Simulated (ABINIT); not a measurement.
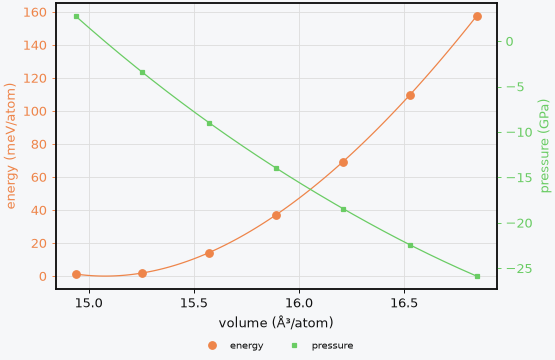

Caption: Energy and pressure against volume for Mo, space group Im-3m (No. 229).

A third-order Birch–Murnaghan fit gives V0 = 15.08 Å³/atom, B0 = 299 GPa and B′ = 4.5. The energy rises from 1 meV/atom at volume 14.94 Å³/atom to 158 meV/atom at 16.85 Å³/atom. The pressure falls from 2.77 GPa at volume 14.94 Å³/atom to −25.86 GPa at 16.85 Å³/atom, and changes sign near 15.08 Å³/atom.

Computed with ABINIT 10.8.3: plane-wave DFT, no spin polarisation; energies at scaled volumes of the given cell, shape and fractions fixed, counted from the fit's minimum, third-order Birch-Murnaghan fit. Level: LDA.

| setting | value |
| --- | --- |
| k mesh | 12×12×12 |
| occupations | Fermi–Dirac |
| smearing width | 0.05 eV |
| potentials | JTH PAW LDA v2.0 |
| wave cutoff | 408.2 eV |
| program settings | ecut fine grid 816.342 eV |

Cell as given: a = 2.743 Å, b = 2.743 Å, c = 2.743 Å, α = 109.47°, β = 109.47°, γ = 109.47°; 1 atom.

Keep in mind: pressures at fixed basis lie under the slope of the energies.

The LDA equation of state behind this took 31 s of wall time on one thread of Arm Neoverse V1. The command was `abinit run.abi > log 2>&1`. The host was shared with other jobs.
